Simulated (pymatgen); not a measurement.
# X-ray and neutron powder patterns of Ca₂MnAlO₅

Ca₂MnAlO₅ in the orthorhombic space group Ima2; a = 14.953 Å, b = 5.463 Å and c = 5.231 Å. The two patterns below are simulations from the same structure, for Cr Kα radiation (2.2910 Å) and neutrons of 1.494 Å (without magnetic scattering). The axis d doesn’t depend on the wavelength, so lines of the same planes stand at the same place.

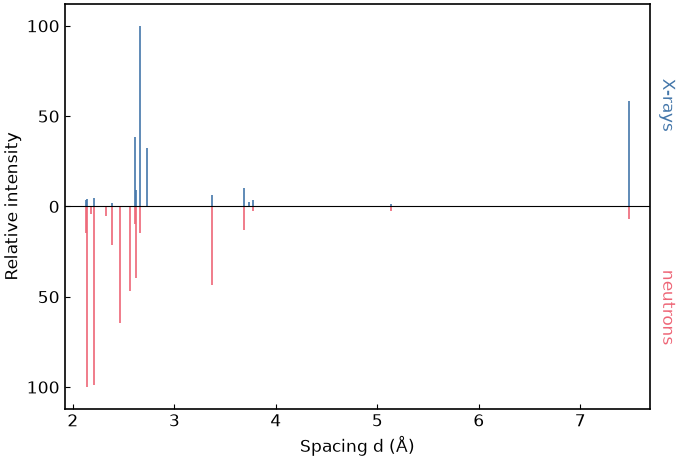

In the range that both cover, (411) (d = 2.657 Å) is the strongest line with X-rays and (402) (d = 2.143 Å) with neutrons. (402) goes from 4 % with X-rays to 100 % with neutrons. (411) goes from 100 % with X-rays to 15 % with neutrons. X-rays scatter from electrons, so Mn with 25 of them outweighs O with 8, and the atoms' scattering falls off towards small d. Neutrons scatter from nuclei, without such a fall-off, and with scattering lengths that have nothing to do with the number of electrons: −3.7 fm for Mn, 4.7 fm for Ca, 3.4 fm for Al and 5.8 fm for O. The negative sign of Mn means a phase opposite to that of the other nuclei. The X-ray pattern was computed with B factors of 0.7 to 1.2 Å², the neutron pattern with the atoms at rest. Both patterns are scaled to their strongest line in the range shown; lines under about 1 % are missing.

Measured cost of the runs behind these results (pymatgen, Ca2MnAlO5), all on 1 thread of Arm Neoverse N1, shared host:

| run | wall time |
| --- | --- |
| X-ray powder pattern | 2.6 s |
| neutron powder pattern | 3.1 s |
